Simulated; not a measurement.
**C₂H₆OSi: geometry relaxation**

System: C₂H₆OSi.
Method: RKS PBE0-D4/def2-TZVP.

Figures and captions count atoms from 1; the log counts them from 0 in places.

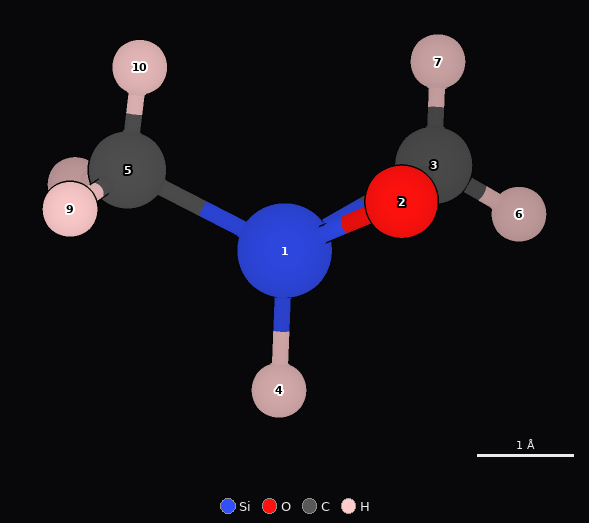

The starting structure (ball-and-stick view, seen on its broad side; atoms are numbered from 1 in the order of the input). Bond lengths as drawn: C–H 1.09 Å, C–O 1.47 Å, C–Si 1.83 to 1.84 Å, H–Si 1.48 Å and O–Si 1.65 Å.

**Input file**
```yaml
crystal:
  periodic: [false, false, false]
  atoms:
    - {symbol: Si, position_ang: [-0.452467, 0.657231, 0.159223]}
    - {symbol: O, position_ang: [0.565936, 1.311437, 1.287199]}
    - {symbol: C, position_ang: [0.522056, -0.144431, 1.488068]}
    - {symbol: H, position_ang: [-1.893289, 0.897818, 0.386978]}
    - {symbol: C, position_ang: [0.063629, 0.641590, -1.610989]}
    - {symbol: H, position_ang: [0.086781, -0.418748, 2.447789]}
    - {symbol: H, position_ang: [1.488892, -0.614004, 1.308804]}
    - {symbol: H, position_ang: [-0.483325, -0.136394, -2.149567]}
    - {symbol: H, position_ang: [-0.153525, 1.602048, -2.085299]}
    - {symbol: H, position_ang: [1.132961, 0.442012, -1.696244]}
basis:
  gaussian: {orbitals: def2-TZVP}
hamiltonian: {xc: pbe0, dispersion: d4}
relax: {f_tol: 0.005, max_steps: 200}
```

Launch command:
```bash
dft run in.yaml --threads 8 --pin off --events-out ev --progress --plain --max-ram 19148MiB
```

**What the program printed**
```
Functional definition: PBE0
  name "PBE0"
  cite "Adamo & Barone, J. Chem. Phys. 110, 6158 (1999) doi:10.1063/1.478522"
  cite "Perdew, Burke & Ernzerhof, Phys. Rev. Lett. 77, 3865 (1996) doi:10.1103/PhysRevLett.77.3865"
  parent pbe
  parameter a = 0.25
  parameter kappa = 0.804
  parameter beta = 0.06672455060314922
  exchange = (1 - a)*pbe_x(kappa = kappa, mu = beta*pi^2/3) + a*exact_x
  correlation = pbe_c(beta = beta)
1043 factors; their error is unknown
mean field evaluation 1: about -12080.5156 eV, gradient 6.7e1 eV
mean field evaluation 2: about -12069.6297 eV, gradient 9.7e1 eV
mean field evaluation 4: about -12089.9509 eV, gradient 5.0e0 eV
mean field evaluation 8: about -12090.0280 eV, gradient 3.7e-1 eV
mean field evaluation 16: about -12090.0282 eV, gradient 2.0e-5 eV
mean field -12090.02821686 eV, -444.3003420540 hartree, gradient 2.0e-5 eV, S^2 0.000000; 0 other end points of the search recorded, 0 dependent functions left out
the calculation of the forces begins
reference -12090.02824717 eV, -444.3003431681 hartree; 20, 20 occupied and 146, 146 virtual orbitals, 1043 factors
relax step   1: F+E_penalty+E_count = -12090.17325383 eV  Δ(F+E_penalty+E_count) = +0.000e0 eV  max|allowed force component| = 6.158e-1 eV/Å  Δτ_max = 0.0000 Å  (27 SCF iters, accepted)
these checks for a lower state are left out or cut short: starts, cluster_reference, orbital_swaps, neighbouring_geometries, increment
1043 factors; their error is unknown
mean field -12090.04258370 eV, -444.3008700258 hartree, gradient 2.4e-5 eV, S^2 0.000000; 0 other end points of the search recorded, 0 dependent functions left out
the calculation of the forces begins
reference -12090.04261402 eV, -444.3008711400 hartree; 20, 20 occupied and 146, 146 virtual orbitals, 1043 factors
relax step   2: F+E_penalty+E_count = -12090.18761320 eV  Δ(F+E_penalty+E_count) = -1.436e-2 eV  max|allowed force component| = 2.236e-1 eV/Å  Δτ_max = 0.0269 Å  (31 SCF iters, accepted)
these checks for a lower state are left out or cut short: starts, cluster_reference, orbital_swaps, neighbouring_geometries, increment
1043 factors; their error is unknown
mean field -12090.04578384 eV, -444.3009876287 hartree, gradient 2.3e-5 eV, S^2 0.000000; 0 other end points of the search recorded, 0 dependent functions left out
the calculation of the forces begins
reference -12090.04581415 eV, -444.3009887427 hartree; 20, 20 occupied and 146, 146 virtual orbitals, 1043 factors
relax step   3: F+E_penalty+E_count = -12090.19090460 eV  Δ(F+E_penalty+E_count) = -3.291e-3 eV  max|allowed force component| = 5.457e-2 eV/Å  Δτ_max = 0.0114 Å  (31 SCF iters, accepted)
these checks for a lower state are left out or cut short: starts, cluster_reference, orbital_swaps, neighbouring_geometries, increment
1043 factors; their error is unknown
mean field evaluation 32: about -12090.0195 eV, gradient 3.1e-4 eV
mean field -12090.04593002 eV, -444.3009930007 hartree, gradient 2.2e-5 eV, S^2 0.000000; 0 other end points of the search recorded, 0 dependent functions left out
the calculation of the forces begins
reference -12090.04596033 eV, -444.3009941148 hartree; 20, 20 occupied and 146, 146 virtual orbitals, 1043 factors
relax step   4: F+E_penalty+E_count = -12090.19106017 eV  Δ(F+E_penalty+E_count) = -1.556e-4 eV  max|allowed force component| = 1.973e-2 eV/Å  Δτ_max = 0.0050 Å  (32 SCF iters, accepted)
these checks for a lower state are left out or cut short: starts, cluster_reference, orbital_swaps, neighbouring_geometries, increment
1043 factors; their error is unknown
mean field -12090.04602692 eV, -444.3009965619 hartree, gradient 2.2e-5 eV, S^2 0.000000; 0 other end points of the search recorded, 0 dependent functions left out
the calculation of the forces begins
reference -12090.04605725 eV, -444.3009976763 hartree; 20, 20 occupied and 146, 146 virtual orbitals, 1043 factors
relax step   5: F+E_penalty+E_count = -12090.19116467 eV  Δ(F+E_penalty+E_count) = -1.045e-4 eV  max|allowed force component| = 7.934e-3 eV/Å  Δτ_max = 0.0134 Å  (31 SCF iters, accepted)
these checks for a lower state are left out or cut short: starts, cluster_reference, orbital_swaps, neighbouring_geometries, increment
1043 factors; their error is unknown
mean field -12090.04605507 eV, -444.3009975963 hartree, gradient 2.2e-5 eV, S^2 0.000000; 0 other end points of the search recorded, 0 dependent functions left out
the calculation of the forces begins
reference -12090.04608540 eV, -444.3009987108 hartree; 20, 20 occupied and 146, 146 virtual orbitals, 1043 factors
relax step   6: F+E_penalty+E_count = -12090.19119922 eV  Δ(F+E_penalty+E_count) = -3.454e-5 eV  max|allowed force component| = 7.945e-3 eV/Å  Δτ_max = 0.0108 Å  (31 SCF iters, accepted)
these checks for a lower state are left out or cut short: starts, cluster_reference, orbital_swaps, neighbouring_geometries, increment
1043 factors; their error is unknown
mean field -12090.04606597 eV, -444.3009979968 hartree, gradient 2.2e-5 eV, S^2 0.000000; 0 other end points of the search recorded, 0 dependent functions left out
the calculation of the forces begins
reference -12090.04609630 eV, -444.3009991113 hartree; 20, 20 occupied and 146, 146 virtual orbitals, 1043 factors
relax step   7: F+E_penalty+E_count = -12090.19120677 eV  Δ(F+E_penalty+E_count) = -7.552e-6 eV  max|allowed force component| = 4.293e-3 eV/Å  Δτ_max = 0.0043 Å  (33 SCF iters, accepted)
1043 factors; their error is unknown
mean field evaluation 64: about -12090.0461 eV, gradient 2.2e-5 eV
```

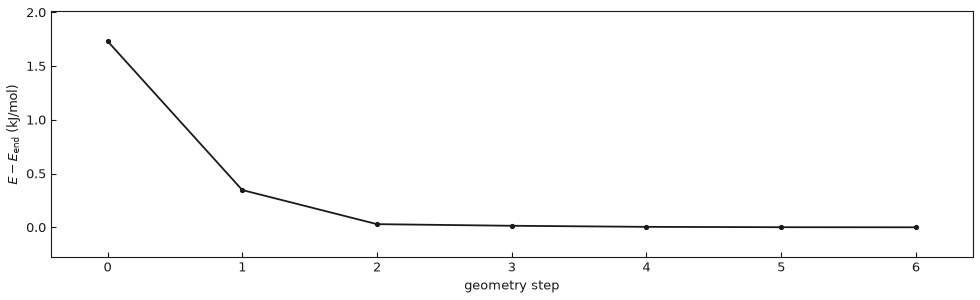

Progress of the relaxation, step by step (the first geometry is step 0 here and step 1 in the log).

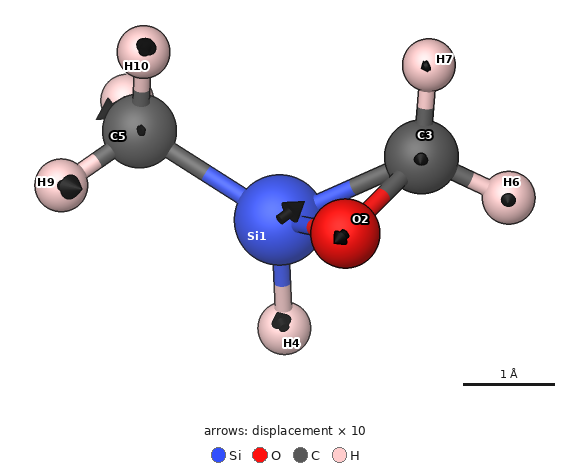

The starting structure with the displacements as black arrows, magnified 10 times (ball-and-stick view, seen at a tilt). The two geometries are laid on each other by the best rigid fit. Over 6 geometry steps the energy falls by 1.73 kJ/mol. The largest force component goes from 0.62 to 0.0043 eV/Å. The atom that moves furthest after the best rigid fit is H8 (0.041 Å). Largest moves by element: H 0.041 Å, Si 0.038 Å, O 0.020 Å, C 0.014 Å. Among the contacts that change: Si1–C3 1.833 → 1.804 Å, O2–C3 1.470 → 1.478 Å, Si1–C5 1.844 → 1.851 Å, Si1–O2 1.655 → 1.662 Å. (Atoms are counted from 1 in the order of the input.)

```
mean field -12090.04606597 eV, -444.3009979968 hartree, gradient 2.2e-5 eV, S^2 0.000000; 1 other end points of the search recorded, 0 dependent functions left out
the calculation of the forces begins
reference -12090.04609630 eV, -444.3009991113 hartree; 20, 20 occupied and 146, 146 virtual orbitals, 1043 factors
Total energy: -12090.19123710 eV, -444.3063329374 hartree
Atom 0 at    -0.448081     0.621918     0.172992 Å, force     0.002229     0.000299    -0.000034 eV/Å
Atom 1 at     0.565133     1.330838     1.282711 Å, force    -0.001562    -0.002840    -0.000083 eV/Å
Atom 2 at     0.524499    -0.131928     1.492845 Å, force     0.001889     0.004293     0.002087 eV/Å
Atom 3 at    -1.894491     0.878896     0.368172 Å, force    -0.000243    -0.000233     0.000437 eV/Å
Atom 4 at     0.061940     0.634565    -1.606302 Å, force    -0.000258     0.002453    -0.001153 eV/Å
Atom 5 at     0.092121    -0.406464     2.453062 Å, force    -0.001107    -0.000781    -0.001040 eV/Å
Atom 6 at     1.484587    -0.608492     1.301473 Å, force    -0.000691    -0.000666    -0.000960 eV/Å
Atom 7 at    -0.502253    -0.109503    -2.174689 Å, force     0.000399     0.000086     0.000455 eV/Å
Atom 8 at    -0.132596     1.613183    -2.053292 Å, force     0.000678    -0.002374     0.000649 eV/Å
Atom 9 at     1.126791     0.415546    -1.701010 Å, force    -0.001335    -0.000238    -0.000358 eV/Å
Dipole moment:    -0.146404    -0.256678    -0.381916 e Å
```

**Trajectory as extended XYZ (Å, eV, eV/Å), 7 frames, from step=1 to step=7**
```
10
Properties=species:S:1:pos:R:3:forces:R:3 step=1 energy=-12090.17325
Si   -0.4525    0.6572    0.1592    0.2688  -0.6158   0.5258
O     0.5659    1.3114    1.2872    0.1459   0.3988   0.1081
C     0.5221   -0.1444    1.4881   -0.2586   0.1046  -0.3343
H    -1.8933    0.8978    0.3870   -0.0515   0.0669  -0.0664
C     0.0636    0.6416   -1.6110   -0.0183   0.0758  -0.0735
H     0.0868   -0.4187    2.4478   -0.0269  -0.0111  -0.0323
H     1.4889   -0.6140    1.3088   -0.0554  -0.0226  -0.0554
H    -0.4833   -0.1364   -2.1496   -0.0051   0.0161  -0.0371
H    -0.1535    1.6020   -2.0853    0.0063  -0.0162  -0.0471
H     1.1330    0.4420   -1.6962   -0.0052   0.0036   0.0123
10
Properties=species:S:1:pos:R:3:forces:R:3 step=2 energy=-12090.18761
Si   -0.4463    0.6325    0.1675    0.0634  -0.1920   0.2200
O     0.5691    1.3188    1.2834    0.1220   0.1468   0.0936
C     0.5256   -0.1395    1.4961   -0.1819   0.0429  -0.2236
H    -1.8874    0.9038    0.3742   -0.0217  -0.0031  -0.0166
C     0.0604    0.6414   -1.6094    0.0161  -0.0173  -0.0398
H     0.0851   -0.4136    2.4531    0.0055   0.0064  -0.0101
H     1.4830   -0.6229    1.3065   -0.0101   0.0175  -0.0050
H    -0.4809   -0.1338   -2.1581    0.0029   0.0041  -0.0228
H    -0.1619    1.6025   -2.0802   -0.0049  -0.0013   0.0180
H     1.1309    0.4496   -1.6972    0.0086  -0.0041  -0.0137
10
Properties=species:S:1:pos:R:3:forces:R:3 step=3 energy=-12090.19090
Si   -0.4446    0.6285    0.1743   -0.0346  -0.0001  -0.0280
O     0.5731    1.3253    1.2864    0.0265   0.0546   0.0109
C     0.5226   -0.1353    1.4919   -0.0157  -0.0405  -0.0046
H    -1.8883    0.8988    0.3740    0.0049  -0.0062  -0.0052
C     0.0618    0.6370   -1.6065    0.0061  -0.0196   0.0024
H     0.0838   -0.4110    2.4488    0.0128  -0.0034   0.0071
H     1.4783   -0.6196    1.2984    0.0025  -0.0012   0.0087
H    -0.4815   -0.1315   -2.1632   -0.0008   0.0069   0.0034
H    -0.1595    1.6022   -2.0690   -0.0005   0.0078   0.0063
H     1.1320    0.4441   -1.6991   -0.0013   0.0016  -0.0010
10
Properties=species:S:1:pos:R:3:forces:R:3 step=4 energy=-12090.19106
Si   -0.4454    0.6275    0.1739   -0.0107   0.0081  -0.0045
O     0.5730    1.3265    1.2853    0.0030   0.0197  -0.0052
C     0.5223   -0.1352    1.4917   -0.0036  -0.0193   0.0051
H    -1.8895    0.8960    0.3720    0.0018  -0.0036  -0.0020
C     0.0619    0.6364   -1.6063    0.0050  -0.0114  -0.0013
H     0.0860   -0.4096    2.4502    0.0049  -0.0021   0.0026
H     1.4784   -0.6189    1.2990    0.0020  -0.0011   0.0024
H    -0.4841   -0.1286   -2.1650   -0.0008   0.0049   0.0009
H    -0.1565    1.6039   -2.0654    0.0007   0.0042   0.0024
H     1.1315    0.4408   -1.6993   -0.0022   0.0005  -0.0005
10
Properties=species:S:1:pos:R:3:forces:R:3 step=5 energy=-12090.19117
Si   -0.4470    0.6245    0.1732    0.0079   0.0030   0.0036
O     0.5702    1.3283    1.2827   -0.0046   0.0022   0.0000
C     0.5230   -0.1340    1.4923    0.0022   0.0008  -0.0029
H    -1.8920    0.8875    0.3703   -0.0019  -0.0005  -0.0010
C     0.0619    0.6354   -1.6064   -0.0023   0.0012   0.0014
H     0.0892   -0.4071    2.4522   -0.0015  -0.0012   0.0028
H     1.4808   -0.6150    1.3008    0.0002  -0.0015  -0.0015
H    -0.4924   -0.1198   -2.1697   -0.0001   0.0018  -0.0036
H    -0.1456    1.6087   -2.0592   -0.0011  -0.0023   0.0012
H     1.1295    0.4301   -1.7001    0.0012  -0.0036   0.0000
10
Properties=species:S:1:pos:R:3:forces:R:3 step=6 energy=-12090.19120
Si   -0.4479    0.6230    0.1731    0.0063  -0.0036   0.0043
O     0.5667    1.3305    1.2827   -0.0036  -0.0079  -0.0012
C     0.5241   -0.1324    1.4926   -0.0012   0.0062  -0.0003
H    -1.8940    0.8813    0.3685   -0.0008   0.0009   0.0010
C     0.0619    0.6345   -1.6062   -0.0010   0.0063  -0.0014
H     0.0915   -0.4067    2.4528   -0.0010   0.0009  -0.0006
H     1.4834   -0.6106    1.3009    0.0002   0.0014  -0.0015
H    -0.4994   -0.1125   -2.1736    0.0006   0.0008   0.0012
H    -0.1364    1.6119   -2.0545    0.0014  -0.0039  -0.0004
H     1.1276    0.4196   -1.7003   -0.0010  -0.0012  -0.0012
10
Properties=species:S:1:pos:R:3:forces:R:3 step=7 energy=-12090.19121
Si   -0.4481    0.6219    0.1730    0.0022   0.0003   0.0000
O     0.5651    1.3308    1.2827   -0.0016  -0.0028  -0.0001
C     0.5245   -0.1319    1.4928    0.0019   0.0043   0.0021
H    -1.8945    0.8789    0.3682   -0.0002  -0.0002   0.0004
C     0.0619    0.6346   -1.6063   -0.0003   0.0025  -0.0012
H     0.0921   -0.4065    2.4531   -0.0011  -0.0008  -0.0010
H     1.4846   -0.6085    1.3015   -0.0007  -0.0007  -0.0010
H    -0.5023   -0.1095   -2.1747    0.0004   0.0001   0.0005
H    -0.1326    1.6132   -2.0533    0.0007  -0.0024   0.0006
H     1.1268    0.4155   -1.7010   -0.0013  -0.0002  -0.0004
```

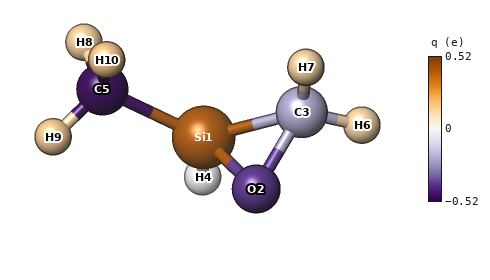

Mulliken charges, as the colour of each atom (ball-and-stick view, seen at a tilt; atoms are numbered from 1 in the order of the input; Mulliken charges depend strongly on the basis). By element: Si +0.43, O −0.39, C −0.50 to −0.20 and H −0.03 to +0.15 e.

**Key numbers**

- outcome: converged
- total energy: −12090.1912 eV
- mean-field energy: −12090.0461 eV
- dispersion energy: −0.1451 eV
- SCF solution under orbital rotations: stable
- largest force (length of the vector) at the end: 0.005 eV/Å
- dipole moment: 2.32 D
- hardware: 8 threads of Intel Xeon @ 2.50GHz, 31 GiB of memory available, shared host
- wall time: 11 s (CPU time 64 s)
- peak memory: 0.51 GiB
